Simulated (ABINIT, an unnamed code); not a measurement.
# PbBrCl (P4/nmm): G0W0 with ABINIT, start to end

How does a plane-wave GW calculation on PbBrCl (P4/nmm) run from the first input to the gap?

Calculated with ABINIT 10.8.3; LDA and many-body steps on it, plane waves.

**1. Starting point**

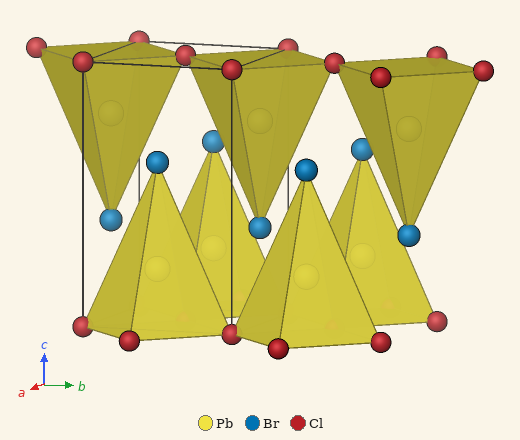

The starting structure, seen slightly off an axis (lead yellow, bromine blue, chlorine red). 1×2×1 cells are drawn. Some periodic images of atoms are drawn too.

The cell and positions are those that the Materials Project relaxed with its own functionals (PBE, PBE+U or r2SCAN), kept fixed. Spin-orbit coupling is left out unless a step names it.

**2. Ground state**

This step: ABINIT 10.8.3; DFT, LDA, plane waves, norm-conserving pseudopotentials.

The ground-state density comes first.

File run.abi:

```
acell 3*1.0 Angstrom
rprim 
  4.703055000000 0.000000000000 0.000000000000
  0.000000000000 4.703055000000 0.000000000000
  0.000000000000 0.000000000000 7.902407000000
ntypat 3
znucl 82 35 17
natom 6
typat 1 1 2 2 3 3
xred 
  0.500000000000 0.000000000000 0.766938000000
  0.000000000000 0.500000000000 0.233062000000
  0.000000000000 0.500000000000 0.635174000000
  0.500000000000 0.000000000000 0.364826000000
  0.000000000000 0.000000000000 0.000000000000
  0.500000000000 0.500000000000 0.000000000000
pp_dirpath "pseudos"
pseudos "Pb.upf, Br.upf, Cl.upf"
ecut 24
ngkpt 4 4 4
nshiftk 1
shiftk 0 0 0
kptopt 1
chksymbreak 0
nband 35
occopt 1
tolvrs 1e-10
nstep 60
prtwf 0
optforces 0
optstress 0
indata_prefix "in"
outdata_prefix "out"
tmpdata_prefix "tmp"
```

Command:

```sh
OMP_NUM_THREADS=1 mpirun -n 4 abinit run.abi > log
```

Numbers of over 12 decimals in the logs are rounded to 6 here.

What it wrote:

```text
.Version 10.8.3 of ABINIT. v10.8.2 released Aug 2026.

 Symmetries : space group P4/n m m (#129); Bravais tP (primitive tetrag.)
================================================================================
 Values of the parameters that define the memory need of the present run
     intxc =       0    ionmov =       0      iscf =       7    lmnmax =       6
     lnmax =       6     mgfft =      72  mpssoang =       3    mqgrid =    3294
     natom =       6  nloc_mem =       1    nspden =       1   nspinor =       1
    nsppol =       1      nsym =      16    n1xccc =    2501    ntypat =       3
    occopt =       1   xclevel =       1
-    mband =          35        mffmem =           1         mkmem =           5
       mpw =        6644          nfft =      115200          nkpt =          18
================================================================================
  Rough estimation (10% accuracy) of disk space for files :
================================================================================

--------------------------------------------------------------------------------
------------- Echo of variables that govern the present computation ------------
--------------------------------------------------------------------------------
 -outvars: echo values of preprocessed input variables --------
            acell      1.8897261259E+00  1.8897261259E+00  1.8897261259E+00 Bohr

      chksymbreak           0
             ecut      2.40000000E+01 Hartree
-          fftalg         312

              ixc       -1012
              kpt      0.00000000E+00  0.00000000E+00  0.00000000E+00
                       2.50000000E-01  0.00000000E+00  0.00000000E+00
                       5.00000000E-01  0.00000000E+00  0.00000000E+00
                       2.50000000E-01  2.50000000E-01  0.00000000E+00
                       5.00000000E-01  2.50000000E-01  0.00000000E+00
                       5.00000000E-01  5.00000000E-01  0.00000000E+00
                       0.00000000E+00  0.00000000E+00  2.50000000E-01
                       2.50000000E-01  0.00000000E+00  2.50000000E-01
                       5.00000000E-01  0.00000000E+00  2.50000000E-01
   [... 7 further rows ...]
                       5.00000000E-01  2.50000000E-01  5.00000000E-01
                       5.00000000E-01  5.00000000E-01  5.00000000E-01
         kptrlatt        4    0    0      0    4    0      0    0    4
          kptrlen      3.55499436E+01
P           mkmem           5
            natom           6
            nband          35
            ngfft          40      40      72
             nkpt          18
            nstep          60
             nsym          16
           ntypat           3
              occ      2.000000  2.000000  2.000000  2.000000  2.000000  2.000000
                       2.000000  2.000000  2.000000  2.000000  2.000000  2.000000
                       2.000000  2.000000  2.000000  2.000000  2.000000  2.000000
                       2.000000  2.000000  2.000000  2.000000  2.000000  2.000000
                       2.000000  2.000000  2.000000  2.000000  0.000000  0.000000
                       0.000000  0.000000  0.000000  0.000000  0.000000
        optforces           0
        optstress           0
            prtwf           0
            rprim      4.7030550000E+00  0.0000000000E+00  0.0000000000E+00
[...]
spgroup         129

           tolvrs      1.00000000E-10

             xred      5.0000000000E-01  0.0000000000E+00  7.6693800000E-01
[...]
znucl       82.00000   35.00000   17.00000

================================================================================

 chkinp: Checking input parameters for consistency.

================================================================================
== DATASET  1 ==================================================================
-   mpi_nproc: 4, omp_nthreads: 1 (-1 if OMP is not activated)

--- !DatasetInfo
iteration_state: {dtset: 1, }
dimensions: {natom: 6, nkpt: 18, mband: 35, nsppol: 1, nspinor: 1, nspden: 1, mpw: 6644, }
cutoff_energies: {ecut:  24.0, pawecutdg:  -1.0, }
electrons: {nelect:   5.60000000E+01, charge:   0.00000000E+00, occopt:   1.00000000E+00, tsmear:   1.00000000E-02, }

 Real(R)+Recip(G) space primitive vectors, cartesian coordinates (Bohr,Bohr^-1):
 R(1)=  8.8874859  0.0000000  0.0000000  G(1)=  0.1125178  0.0000000  0.0000000
 R(2)=  0.0000000  8.8874859  0.0000000  G(2)=  0.0000000  0.1125178  0.0000000
 R(3)=  0.0000000  0.0000000 14.9333850  G(3)=  0.0000000  0.0000000  0.0669641
 Unit cell volume ucvol=  1.1795493E+03 bohr^3
 Angles (23,13,12)=  9.00000000E+01  9.00000000E+01  9.00000000E+01 degrees

 getcut: wavevector=  0.0000  0.0000  0.0000  ngfft=  40  40  72
         ecut(hartree)=     24.000   => boxcut(ratio)=   2.04085

--- Pseudopotential description ------------------------------------------------
- Pb Generated using ONCVPSP code by D. R. Hamann
- 82.00000  14.00000  180309                  znucl, zion, pspdat
12 -1012 2 -1 1638                            pspcod,pspxc,lmax,lloc,mmax
     nproj     2     2     2
  pspatm : epsatm=   44.14136491
         --- l  ekb(1:nproj) -->
[...]
pspatm: atomic psp has been read  and splines computed

- Br Generated using ONCVPSP code by D. R. Hamann
- 35.00000   7.00000  180309                  znucl, zion, pspdat
12 -1012 2 -1 1084                            pspcod,pspxc,lmax,lloc,mmax
     nproj     2     2     2
  pspatm : epsatm=   10.24179696
         --- l  ekb(1:nproj) -->
[...]
pspatm: atomic psp has been read  and splines computed

- Cl Generated using ONCVPSP code by D. R. Hamann
- 17.00000   7.00000  180309                  znucl, zion, pspdat
12 -1012 2 -1 1016                            pspcod,pspxc,lmax,lloc,mmax
     nproj     2     2     2
  pspatm : epsatm=    8.88507506
         --- l  ekb(1:nproj) -->
[...]
pspatm: atomic psp has been read  and splines computed

   7.08604254E+03                                ecore*ucvol(ha*bohr**3)
--------------------------------------------------------------------------------

_setup2: Arith. and geom. avg. npw (full set) are    6626.172    6626.164

================================================================================

--- !BeginCycle
iteration_state: {dtset: 1, }
solver: {iscf: 7, nstep: 60, nline: 4, wfoptalg: 0, }
tolerances: {tolvrs: 1.00E-10, }

     iter   Etot(hartree)      deltaE(h)  residm     vres2
 ETOT  1  -204.51879470909    -2.045E+02 1.870E-01 2.986E+02
 ETOT  2  -205.08179428342    -5.630E-01 1.276E-02 2.631E+01
 ETOT  3  -205.09205498722    -1.026E-02 1.610E-03 4.475E+00
 ETOT  4  -205.09253805637    -4.831E-04 1.793E-03 1.365E-01
 ETOT  5  -205.09256923441    -3.118E-05 8.920E-04 6.795E-02
 ETOT  6  -205.09257300101    -3.767E-06 1.406E-03 4.712E-03
 ETOT  7  -205.09257321722    -2.162E-07 4.130E-04 6.273E-04
 ETOT  8  -205.09257325622    -3.900E-08 5.108E-04 1.254E-04
 ETOT  9  -205.09257326364    -7.418E-09 1.238E-04 1.313E-06
 ETOT 10  -205.09257326368    -4.360E-11 1.429E-04 7.890E-07
 ETOT 11  -205.09257326375    -7.077E-11 3.263E-05 4.489E-09
 ETOT 12  -205.09257326375    -3.041E-12 3.717E-05 1.459E-10
 ETOT 13  -205.09257326375     2.188E-12 8.333E-06 3.047E-11

 At SCF step   13       vres2   =  3.05E-11 < tolvrs=  1.00E-10 =>converged.

--- !ResultsGS
iteration_state: {dtset: 1, }
comment   : Summary of ground state results
lattice_vectors:
- [  8.8874859,   0.0000000,   0.0000000, ]
- [  0.0000000,   8.8874859,   0.0000000, ]
- [  0.0000000,   0.0000000,  14.9333850, ]
lattice_lengths: [   8.88749,    8.88749,   14.93338, ]
lattice_angles: [ 90.000,  90.000,  90.000, ] # degrees, (23, 13, 12)
lattice_volume:   1.1795493E+03
convergence: {deltae:  2.188E-12, res2:  3.047E-11, residm:  8.333E-06, diffor:  0.000E+00, }
etotal    :  -2.05092573E+02
entropy   :   0.00000000E+00
fermie    :   4.66639735E-02
cartesian_stress_tensor: null
pressure_GPa: null
xred      :
- [  5.0000E-01,   0.0000E+00,   7.6694E-01, Pb]
- [  0.0000E+00,   5.0000E-01,   2.3306E-01, Pb]
- [  0.0000E+00,   5.0000E-01,   6.3517E-01, Br]
- [  5.0000E-01,   0.0000E+00,   3.6483E-01, Br]
- [  0.0000E+00,   0.0000E+00,   0.0000E+00, Cl]
- [  5.0000E-01,   5.0000E-01,   0.0000E+00, Cl]
cartesian_forces: null
force_length_stats: {min: null, max: null, mean: null, }

 Integrated electronic density in atomic spheres:
 ------------------------------------------------
 Atom  Sphere_radius  Integrated_density
[...]
================================================================================

 ----iterations are completed or convergence reached----

 Mean square residual over all n,k,spin=   22.309E-09; max=  83.327E-07
 reduced coordinates (array xred) for    6 atoms
[...]
0.000000000000      0.500000000000      0.635174000000
       0.500000000000      0.000000000000      0.364826000000
       0.000000000000      0.000000000000      0.000000000000
       0.500000000000      0.500000000000      0.000000000000
 rms dE/dt=  0.0000E+00; max dE/dt=  0.0000E+00; dE/dt below (all hartree)
    1       0.000000000000      0.000000000000      0.000000000000
    2       0.000000000000      0.000000000000      0.000000000000
    3       0.000000000000      0.000000000000      0.000000000000
    4       0.000000000000      0.000000000000      0.000000000000
    5       0.000000000000      0.000000000000      0.000000000000
    6       0.000000000000      0.000000000000      0.000000000000

 cartesian coordinates (angstrom) at end:
    1      2.351527     0.000000     6.060656
    2      0.000000     2.351527     1.841751
    3      0.000000     2.351527     5.019403
    4      2.351527     0.000000     2.883004
    5      0.000000     0.000000     0.000000
    6      2.351527     2.351527     0.000000
 length scales=  1.889726125908  1.889726125908  1.889726125908 bohr
              =  1.000000000000  1.000000000000  1.000000000000 angstroms
 prteigrs : about to open file out_EIG
 Fermi (or HOMO) energy (hartree) =   0.04666   Average Vxc (hartree)=  -0.35253
 Eigenvalues (hartree) for nkpt=  18  k points:
 kpt#   1, nband= 35, wtk=  0.01563, kpt=  0.0000  0.0000  0.0000 (reduced coord)
  -0.52857   -0.52675   -0.52573   -0.52565   -0.52521   -0.52521   -0.52512   -0.52478
  -0.52478   -0.52460   -0.47143   -0.42855   -0.42688   -0.41708   -0.21958   -0.16829
  -0.06670   -0.06670   -0.00821   -0.00609   -0.00271    0.00728    0.00728    0.01964
   0.01964    0.02701    0.02701    0.02746    0.18719    0.19049    0.19049    0.19554
   0.24489    0.24489    0.27843
 prteigrs : prtvol=0 or 1, do not print more k-points.

--- !EnergyTerms
iteration_state     : {dtset: 1, }
comment             : Components of total free energy in Hartree
kinetic             :  8.87914195918604E+01
hartree             :  4.15093777470354E+01
xc                  : -5.86430892712689E+01
Ewald energy        : -1.33869088493053E+02
psp_core            :  6.00741513197599E+00
local_psp           : -1.29324774009382E+02
non_local_psp       : -1.95638339609194E+01
total_energy        : -2.05092573263752E+02
total_energy_eV     : -5.58085322726211E+03
band_energy         : -1.48712183252125E+01

== END DATASET(S) ==============================================================
================================================================================

 -outvars: echo values of variables after computation  --------
           etotal     -2.0509257326E+02
            nband          35
             nkpt          18
          spgroup         129
 [... the other variables as echoed above ...]

 Calculation completed.
```

It took 51 s on 4 MPI ranks of Arm Neoverse V2, shared host; peak memory 0.41 GiB; 3.4 min of CPU time.

This step gave:

```yaml
total_energy: -5580.8532 eV
gap: 2.937 eV
k_of_the_valence_top: 0, 0, 0.5
k_of_the_conduction_bottom: 0.25, 0.25, 0.5
least_direct_gap: 3.077 eV
```

The gap is indirect, with the least direct gap 0.14 eV higher.

(Continued in part 2 of 3.)

[Paths, hosts, dates, memory and timing lines, banners, echoed tables and standing remarks are left out of the program output.]

[Logs are printed without paths, hosts, clocks, repeated set-up lines and the standing remarks that a program may print on its own settings, such as how far it seeks lower states.]

[Runs of the session that timed out or met a known fault of the program may be left out.]

[Hosts, paths, dates, database ids (printed as entryN), source tags and the programs' standing remarks are cut or masked in the printed files.]

[G0W0 gaps are taken among the corrected bands and points alone; a level outside them can change the order at an edge.]

[Where the unnamed code stands beside ABINIT at settings called matched, ABINIT's density can come from a denser mesh and the files from another edition; pairs whose starting gaps differed by over 0.03 eV were left out, so agreement reads better than it is.]
